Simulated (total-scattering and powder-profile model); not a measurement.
# Thermal motion in the pair distribution function of ZnGeP₂

ZnGeP₂, tetragonal, space group I4̄2d (No. 122), a = 5.460 Å and c = 10.760 Å. G(r) was computed for X-rays from the same positions with three strengths of thermal motion, and cut at Q = 30 Å⁻¹.

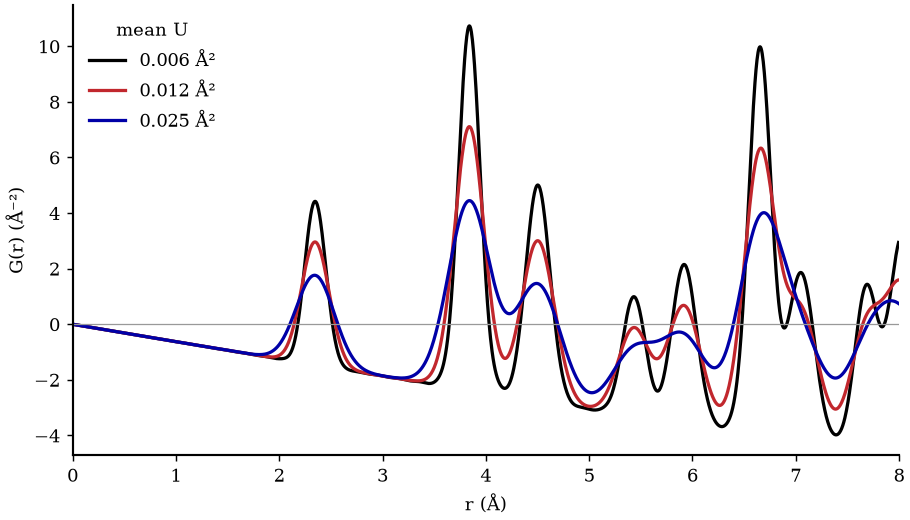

The highest peak shown, at 3.84 Å, sinks from 10.7 to 4.4 Å⁻² as the mean square displacement of the atoms (along one direction) goes from 0.006 to 0.025 Å². A pair's distance spreads by the displacements of both atoms, so its peak has the variance Uᵢ + Uⱼ; the number of pairs, and with it the area, stays. The model lets near neighbours move partly together, which keeps the first peaks sharper than the far ones.
